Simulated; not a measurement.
# SiO₂: band edges and thermopower

SiO₂ in the orthorhombic space group Pbcn, with a = 4.081 Å, b = 5.041 Å and c = 4.495 Å. The bands were computed in the unnamed code with PBEsol on 10 × 8 × 10 k-points. The curves assume rigid bands and one relaxation time τ for all carriers.

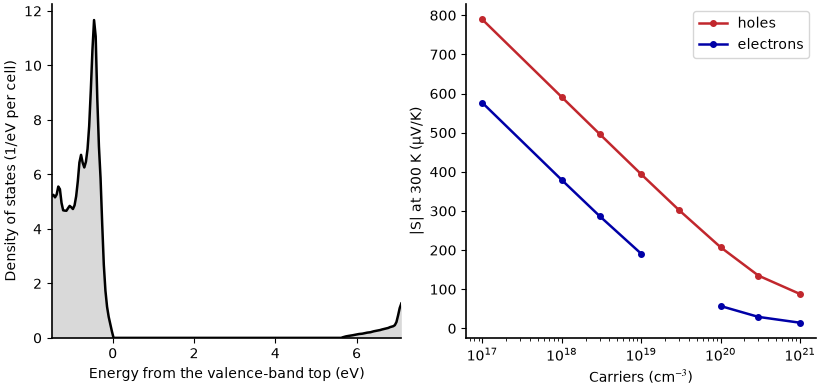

The computed gap is 5.64 eV; gaps from PBEsol are as a rule too small. Within 0.3 eV of the edges of the gap the cell has 0.55 states below and 0.020 above, both spins counted. Where an edge holds more states, the same number of carriers leaves the Fermi level further out of the band, so |S| is larger for holes: 208 against 57 µV/K for electrons at 10²⁰ cm⁻³. A crystal with so wide a gap can hardly be doped like this; the curves show what its bands alone would give. Points that the mesh of k-points doesn't resolve are missing. SiO₂ normally takes another structure (P3₁21).

Measured cost of this study's runs, whether or not they are used above (unnamed code, PBEsol, SiO2, 12 atoms, cutoff 600 eV), all on 4 threads of Arm Neoverse V2, shared host:

| run | k-mesh | dense mesh | runs | wall time |
| --- | --- | --- | --- | --- |
| SCF | 4×4×4 | – | 1 | 2.5 s |
| cell relaxation | 6×4×4 | – | 2 | 18 to 19 s each |
| SCF, dense-mesh levels and bands, from a saved state | 6×4×4 | 10×8×10 | 1 | 19 s |
| SCF and states at listed k-points, from a saved state | 6×4×4 | – | 3 | 4.4 to 14 s each |

Each time is that of one step. Some steps read the files of earlier runs, which need not all be listed here.
